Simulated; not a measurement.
# Relaxation around a Li interstitial in BaO

A Li interstitial in BaO, a crystal with space group Fm3̄m: neutral, in a supercell of 55 atoms whose total spin moment was set to 1 μB. The atoms were relaxed with r²SCAN.

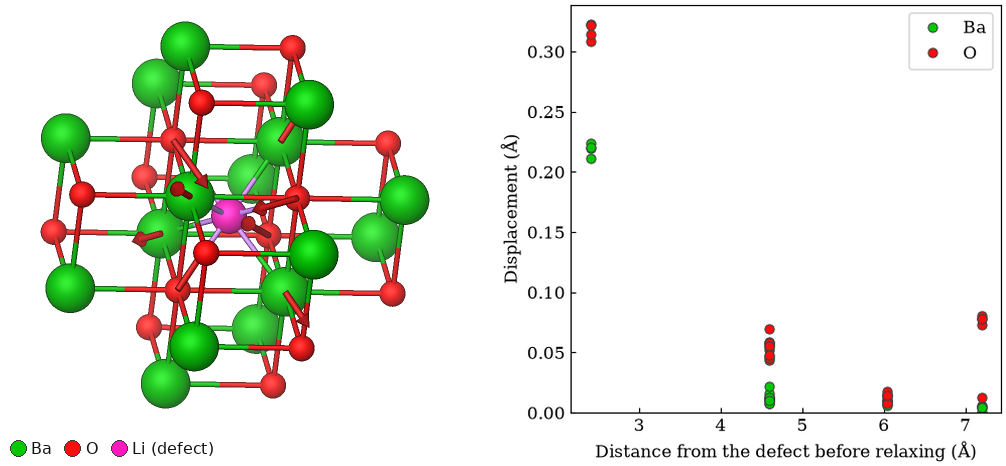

Left: the surroundings of the defect before relaxing, with arrows 5 times as long as the displacements. Right: how far each other atom moves.

The nearest neighbours of the Li atom are four O and four Ba. Some of them move toward it and others away: O from 2.40 Å to 2.07–2.10 Å; Ba from 2.40 Å to 2.62 Å. The largest displacement of another atom is 0.32 Å; beyond 5.9 Å, half the shortest distance between a defect and its periodic image, no atom moves by more than 0.09 Å.

Measured cost: 6.9 min on 4 threads of Arm Neoverse V1, shared host (relaxation of atoms, r2SCAN, spin-polarised, Ba27LiO27, 55 atoms, k-mesh 1×1×1, cutoff 500 eV).
